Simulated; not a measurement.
# Relaxation around Ta on the Si site in Si₃N₄

Ta on the Si site in Si₃N₄, a crystal with space group P6₃/m: charge state −1, in a supercell of 126 atoms. The atoms were relaxed with PBEsol.

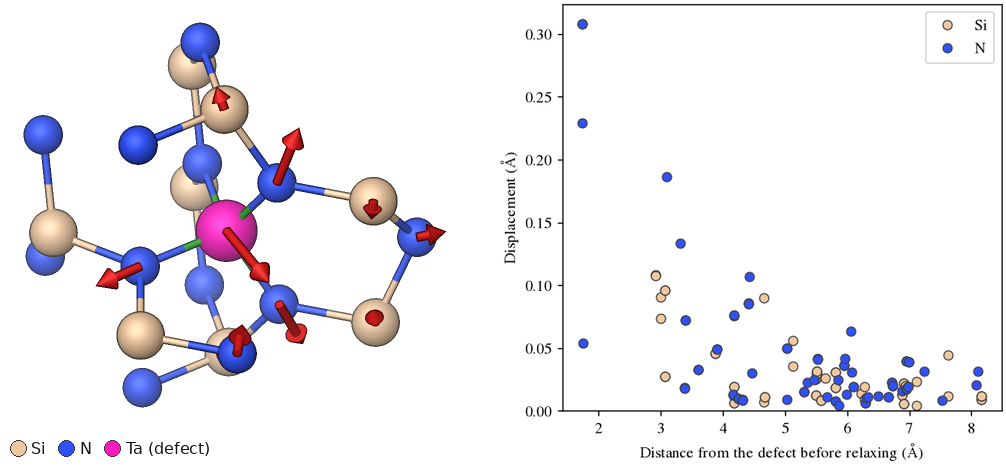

Left: the surroundings of the defect before relaxing, with arrows 4 times as long as the displacements. Right: how far each other atom moves.

The nearest neighbours of the Ta atom are four N. Their distance from it grows from 1.74 to 1.98 Å on average. They don't all do so alike: afterwards they lie between 1.92 and 2.10 Å away. Ta itself leaves the site's centre by 0.38 Å. The largest displacement of another atom is 0.31 Å; beyond 4.4 Å, half the shortest distance between a defect and its periodic image, no atom moves by more than 0.11 Å.

The run (relaxation of atoms, PBEsol, TaSi53N72, 126 atoms, charge -1, k-mesh 1×1×1, cutoff 420 eV) took 6.6 min on 4 threads of Arm Neoverse V1, shared host.
